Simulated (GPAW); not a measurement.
# Cost against accuracy in the optics of SiC (Moissanite 3C), part 2 of 2

Aim: to see which settings the spectrum of SiC (Moissanite 3C) depends on, and what each costs.

GPAW 26.7.0; DFT, LDA, plane-wave PAW (GPAW data sets), scalar-relativistic, RPA, optical limit.

So far. Step 6 (Scissors of 1.2 eV): ε∞ goes from 6.82 to 6.03 and the main peak goes from 6.74 to 7.94 eV, at about the same cost with the bands' step included (this step alone took 3.9 s, against 3.9 s).

## 7. Scissors of 1.6 eV (continued)

The Im ε has structure finer than the step of the table below, so its rows give means over 0.5 eV, whole bins alone (the curve runs from 0 to 14.0 eV). Peaks (eV: height): base run 6.76: 22.2, 8.21: 14.4; scissors of 1.6 eV 8.33: 22.3, 9.82: 14.4.

The runs together. Table of Im ε by photon energy; means over each step:

| photon energy (eV) | base run | scissors of 1.6 eV |
| --- | --- | --- |
| 0.5 | 0.0168 | 0.00890 |
| 1.0 | 0.0349 | 0.0182 |
| 1.5 | 0.0556 | 0.0283 |
| 2.0 | 0.0812 | 0.0398 |
| 2.5 | 0.115 | 0.0534 |
| 3.0 | 0.165 | 0.0702 |
| 3.5 | 0.249 | 0.0920 |
| 4.0 | 0.440 | 0.122 |
| 4.5 | 1.40 | 0.166 |
| 5.0 | 3.25 | 0.239 |
| 5.5 | 6.41 | 0.393 |
| 6.0 | 9.82 | 1.09 |
| 6.5 | 17.0 | 2.87 |
| 7.0 | 17.5 | 5.70 |
| 7.5 | 9.35 | 8.92 |
| 8.0 | 11.9 | 15.2 |
| 8.5 | 11.2 | 19.5 |
| 9.0 | 8.22 | 9.80 |
| 9.5 | 6.64 | 11.0 |
| 10.0 | 6.39 | 12.4 |
| 10.5 | 5.11 | 8.27 |
| 11.0 | 3.45 | 7.16 |
| 11.5 | 2.56 | 6.36 |
| 12.0 | 2.69 | 5.39 |
| 12.5 | 2.86 | 3.87 |
| 13.0 | 1.99 | 2.71 |
| 13.5 | 1.82 | 2.55 |

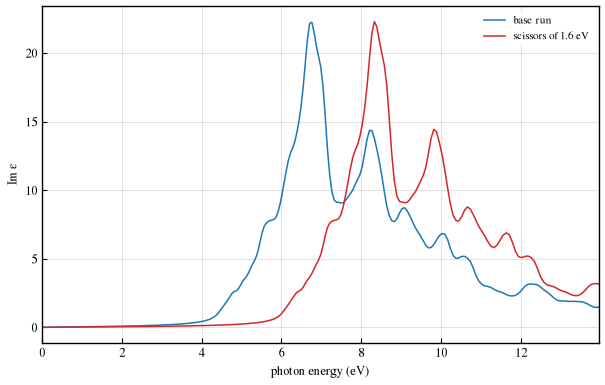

Im ε against photon energy.

ε∞ goes from 6.82 to 5.82 and the main peak goes from 6.74 to 8.34 eV, at about the same cost with the bands' step included (this step alone took 3.9 s, against 3.9 s).

## 8. Scissors of 2 eV

df.py

```python
from gpaw.response.df import DielectricFunction

df = DielectricFunction('full.gpw', frequencies={'type': 'nonlinear', 'domega0': 0.03, 'omega2': 8},
                        ecut=50,
                        eta=0.15,
                        nbands=22,
                        eshift=2.0,
                        txt='df.txt')
for direction in ['x']:
    df.get_dielectric_function(xc='RPA', direction=direction, filename=f'df_{direction}.csv')
```

Started as:

```sh
> OMP_NUM_THREADS=1 python df.py
```

Numbers of over 12 decimals in the logs are rounded to 6 here.

The log of the run:

```text
Using integrator: PointIntegrator
NonLinearFrequencyDescriptor(from 0.000 to 59.990 eV, 488 points)
Nonperiodic BCs:  [False False False]
Using integrator: PointIntegrator
NonLinearFrequencyDescriptor(from 0.000 to 59.990 eV, 488 points)
Nonperiodic BCs:  [False False False]

Calculating chi0 body with:
    Ground state adapter containing:
    Number of spins: 1
    Number of kpoints: 2744
    Number of irreducible kpoints: 104
    Number of completely occupied states: 4
    Number of partially occupied states: 4

    Linear response parametrization:
    q_c: [0.0, 0.0, 0.0]
[...]
Calculating chi0 optical extensions with:
    Ground state adapter containing:
    Number of spins: 1
    Number of kpoints: 2744
    Number of irreducible kpoints: 104
    Number of completely occupied states: 4
    Number of partially occupied states: 4

    Linear response parametrization:
    Number of frequency points: 488
    Planewave cutoff: 50.0
    Number of bands: 22
    Number of planewaves: 15
    Broadening (eta): 0.15
Integrating chi0 head and wings.

Symmetries of q_c:
    Direct symmetries (Uq -> q): 24
    Indirect symmetries (TUq -> q): 24
In total 48 allowed symmetries.

104 groups of equivalent kpoints. 96.209913% reduction.

Integral kind: spectral function wings
```

Run time: 3.9 s. Hardware: 1 thread of Arm Neoverse V1, shared host; peak memory 0.2 GiB.

Numbers from this step:

| Property | Result |
| --- | --- |
| electronic dielectric constant ε∞, mean over x, y and z (by symmetry where fewer were run) | 5.625 |
| main peak of Im epsilon, first axis | 8.746 eV |

The Im ε has structure finer than the step of the table below, so its rows give means over 0.5 eV, whole bins alone (the curve runs from 0 to 14.0 eV). Peaks (eV: height): base run 6.76: 22.2, 8.21: 14.4; scissors of 2 eV 8.77: 22.2, 10.24: 14.5.

The runs together. Im ε against photon energy; means over each step:

| photon energy (eV) | base run | scissors of 2 eV |
| --- | --- | --- |
| 0.5 | 0.0168 | 0.00776 |
| 1.0 | 0.0349 | 0.0158 |
| 1.5 | 0.0556 | 0.0245 |
| 2.0 | 0.0812 | 0.0343 |
| 2.5 | 0.115 | 0.0457 |
| 3.0 | 0.165 | 0.0594 |
| 3.5 | 0.249 | 0.0767 |
| 4.0 | 0.440 | 0.0996 |
| 4.5 | 1.40 | 0.131 |
| 5.0 | 3.25 | 0.180 |
| 5.5 | 6.41 | 0.262 |
| 6.0 | 9.82 | 0.453 |
| 6.5 | 17.0 | 1.42 |
| 7.0 | 17.5 | 3.26 |
| 7.5 | 9.35 | 6.43 |
| 8.0 | 11.9 | 9.84 |
| 8.5 | 11.2 | 17.0 |
| 9.0 | 8.22 | 17.5 |
| 9.5 | 6.64 | 9.39 |
| 10.0 | 6.39 | 11.9 |
| 10.5 | 5.11 | 11.3 |
| 11.0 | 3.45 | 8.26 |
| 11.5 | 2.56 | 6.69 |
| 12.0 | 2.69 | 6.42 |
| 12.5 | 2.86 | 5.16 |
| 13.0 | 1.99 | 3.48 |
| 13.5 | 1.82 | 2.59 |

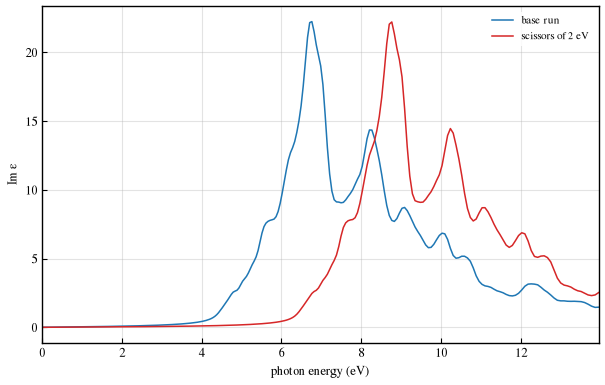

Im ε against photon energy.

ε∞ goes from 6.82 to 5.63 and the main peak goes from 6.74 to 8.75 eV, at about the same cost with the bands' step included (this step alone took 3.9 s, against 3.9 s).

## 9. Cost and result

Times include the step that made the bands; memory is that of the last step alone.

Times are for 1 thread of Arm Neoverse V1, shared host. The series side by side:

| no. | run | electronic dielectric constant ε∞, mean over x, y and z (by symmetry where fewer were run) | main peak of Im epsilon, first axis (eV) | time | memory (GiB) |
| --- | --- | --- | --- | --- | --- |
| 1 | dielectric function, RPA | 6.819 | 6.742 | 25 s | 0.2 |
| 2 | scissors of 0.4 eV | 6.530 | 7.144 | 25 s | 0.2 |
| 3 | scissors of 0.8 eV | 6.270 | 7.544 | 25 s | 0.2 |
| 4 | scissors of 1.2 eV | 6.034 | 7.944 | 25 s | 0.2 |
| 5 | scissors of 1.6 eV | 5.820 | 8.342 | 25 s | 0.2 |
| 6 | scissors of 2 eV | 5.625 | 8.746 | 25 s | 0.2 |

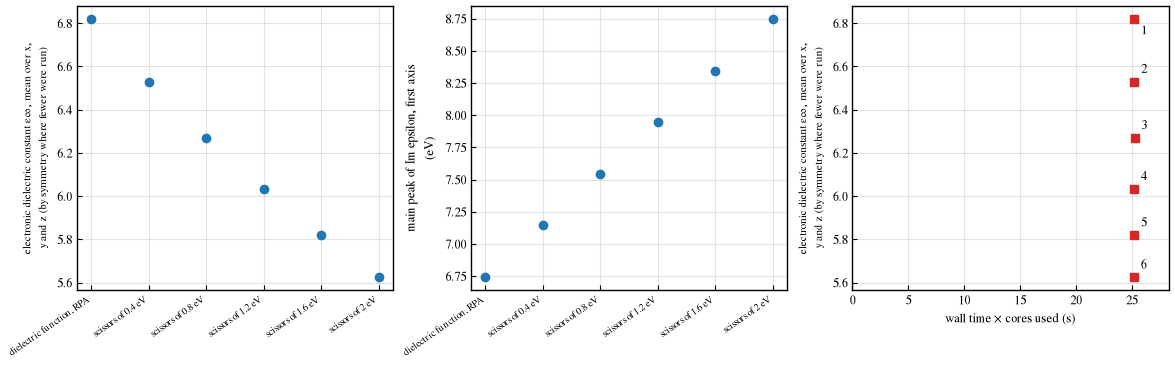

The series as plots; the last panel sets the first result against cost, with the runs numbered as in the table.

## 10. Summary of results

```
electronic dielectric constant ε∞, mean over x, y and z (by symmetry where fewer were run) (RPA) : 6.82
main peak of Im epsilon, first axis                                                              : 6.74 eV
```

ε∞ moves most in “scissors of 2 eV” (-18 %), “scissors of 1.6 eV” (-15 %) and “scissors of 1.2 eV” (-12 %). On the mesh the gap is 1.31 eV and the least direct gap 4.51 eV, so on this mesh the band edges lie at different points. Across the runs of step 9 the electronic dielectric constant ε∞, mean over x, y and z (by symmetry where fewer were run) runs from 5.63 (scissors of 2 eV) to 6.82 (dielectric function, RPA). Excitons and phonon-assisted transitions are missing; LDA gaps are as a rule too small, which pulls the onset down and ε∞ up. The sum runs over mesh points, so small or evenly spaced maxima can still be ripples of the mesh.

[Machine, clock and banner lines and Python warnings are left out of the logs.]

[Logs are printed without paths, hosts, clocks, repeated set-up lines and the standing remarks that a program may print on its own settings, such as how far it seeks lower states.]

[Hosts, paths, dates, database ids (printed as entryN), source tags and the programs' standing remarks are cut or masked in the printed files.]
